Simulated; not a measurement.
# Atomic motion in the optical modes of TiS₂

TiS₂ in the trigonal space group P3̄m1; a = 3.352 Å and c = 5.637 Å. Drawn are three of the zone-centre modes. The arrows give direction and relative size of each atom's displacement. Modes computed with PBEsol by linear response (a plane-wave cutoff of 420 eV and 15 × 15 × 8 k-points), at the computed lattice constants.

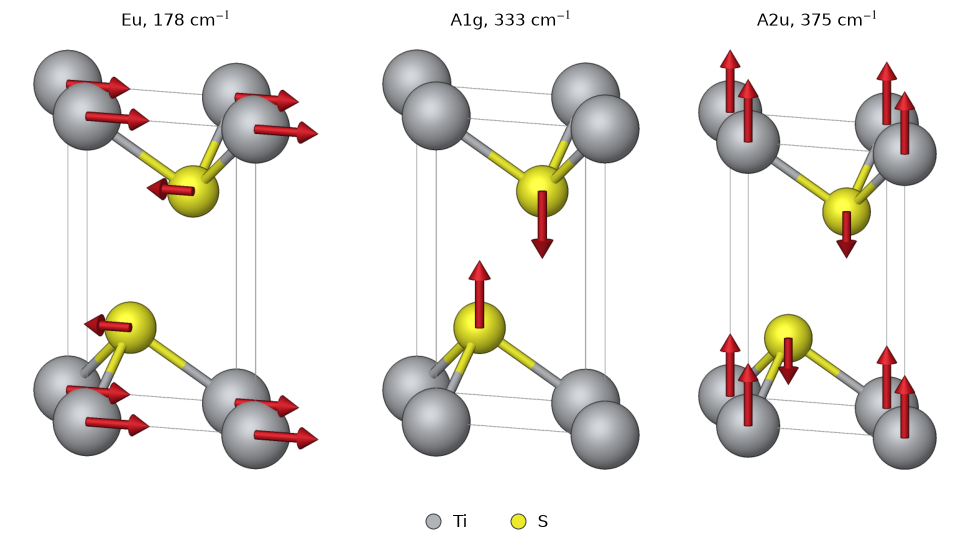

- The Eu mode at 178 cm⁻¹ is twofold, so the motion can also point elsewhere; in it Ti has 57 % of the kinetic energy.
- The A1g mode at 333 cm⁻¹: only S atoms move.
- The A2u mode at 375 cm⁻¹: Ti has 57 % of the kinetic energy.

Its layers are held together partly by dispersion forces, which PBEsol leaves out, so spacings and soft modes between them are uncertain.

Measured cost: 38 s on 4 threads of Arm Neoverse V2, shared host (DFPT phonons, PBEsol, TiS2, 3 atoms, k-mesh 15×15×8, cutoff 420 eV).
